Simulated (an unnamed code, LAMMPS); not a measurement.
## Glassy 47P2O5-53CaO (mol %) (83 atoms): a reference run and its variants

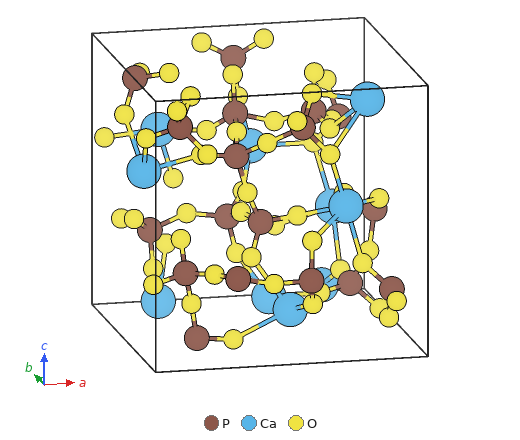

The cell (phosphorus brown, calcium blue, oxygen yellow).

Density of this cell: 2.46 g/cm³. The cell holds 83 atoms: 18 P, 10 Ca and 55 O. Cell: a = 10.750 Å, b = 10.750 Å, c = 10.750 Å, α = 90.0°, β = 90.0°, γ = 90.0°. 83 atoms (18 P, 10 Ca, 55 O) placed at random at 2.65 g/cm³, melted at 4000 K for 10 ps at fixed volume with the Morse and Coulomb pair potential with partial charges (Pedone, Malavasi, Menziani, Cormack and Segre, J. Phys. Chem. B 110, 11780 (2006)). Quenched from 4000 K to 300 K at 500 K/ps and fixed volume, held 10 ps at zero pressure.

Geometry: as built.

Reference run: Kohn-Sham DFT, PBE, PAW (set soft_2), plane waves (unnamed code), cutoff 420 eV, Γ point, fermi-dirac smearing of 0.05 eV.

| Item | Value |
| --- | --- |
| r.m.s. force component | 1.358 eV/Å |
| pressure | 3.186 GPa |
| gap (highest filled to lowest empty level) | 2.386 eV |
| SCF cycles | 9 |
| time | 7 s on 8 threads of Intel Xeon Platinum 8559C (Emerald Rapids), shared host |

**Question.** The same geometry is run again with each of these changes. How far do the results move, and how long does each run take?
- k-mesh 2×2×2
- cutoff 350 eV
- functional PBEsol
- support functions medium
- support functions high
- functional r2SCAN (500 eV)
- functional revPBE
- basis.ecutwfc = "350 eV"

Each row is set against the plane-wave reference (Kohn-Sham DFT, PBE, PAW (set soft_2), plane waves; r.m.s. force component 1.36 eV/Å). Energies are set beside the reference only for runs with its functional, potentials and electron count. The program adds a Pulay correction for the finite basis to its stress, so pressure follows the cutoff otherwise than in a code without one. Times are for 8 threads of Intel Xeon Platinum 8559C (Emerald Rapids), shared host. The reference's time includes ELF and grids, which some other runs skip.

```csv
run,"Δ force, r.m.s. (meV/Å)",share of r.m.s. force (%),Δ energy (meV/atom),Δ pressure (GPa),Δ gap (eV),cycles,time,host memory (GiB)
reference,-,-,-,-,-,9,7 s,1.6
k-mesh 2×2×2,4.26,0.314,-0.945,0.0088,0.0077,9,42 s,13
cutoff 350 eV,6.80,0.501,61.1,-0.093,-0.0029,10,7.1 s,1.4
functional PBEsol,86.8,6.39,-,-2.71,0.0294,10,8.3 s,1.6
support functions medium,1.07,0.0787,-5.37,0.0181,0,15,72 s,2.7
support functions high,0.803,0.0592,-5.51,0.012,3.0e-4,21,5.1 min,11
functional r2SCAN (500 eV),269,19.8,-,-4.40,0.522,10,15 s,3.3
functional revPBE,57.4,4.23,-,2.28,0.155,9,5.2 s,1.5
basis.ecutwfc = "350 eV",6.80,0.501,61.1,-0.093,-0.0029,10,4.3 s,1.3
```

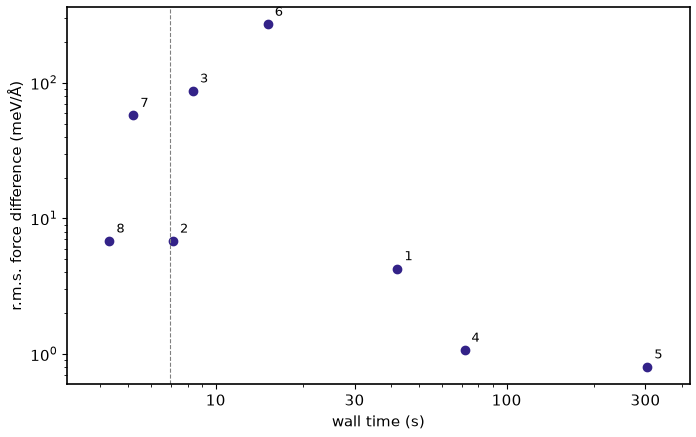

Force difference from the reference against wall time; the dashed line marks the reference's time. Points: 1 k-mesh 2×2×2; 2 cutoff 350 eV; 3 functional PBEsol; 4 support functions medium; 5 support functions high; 6 functional r2SCAN (500 eV); 7 functional revPBE; 8 basis.ecutwfc = "350 eV".

Among the changes of functional, dispersion, potentials or spin set against this reference, functional r2SCAN (500 eV) moves the forces most, by 269 meV/Å r.m.s. (20 %). Among numerical settings the force difference runs from 0.80 meV/Å (support functions high) to 6.8 meV/Å (cutoff 350 eV). At 83 atoms the fastest of the runs at a preset level, support functions medium, takes roughly 10 times the time of plane waves (whose run also made extra analyses, so the like-for-like ratio is larger), in 15 SCF cycles against 9. In energy the support functions at preset levels lie below plane waves at 420 eV. Their grid holds more waves than that cutoff, so part of the difference is likely the reference's own basis error. 

[Logs are printed without paths, hosts, clocks, repeated set-up lines and the standing remarks that a program may print on its own settings, such as how far it seeks lower states.]

[Hosts, paths, dates, database ids (printed as entryN), source tags and the programs' standing remarks are cut or masked in the printed files.]
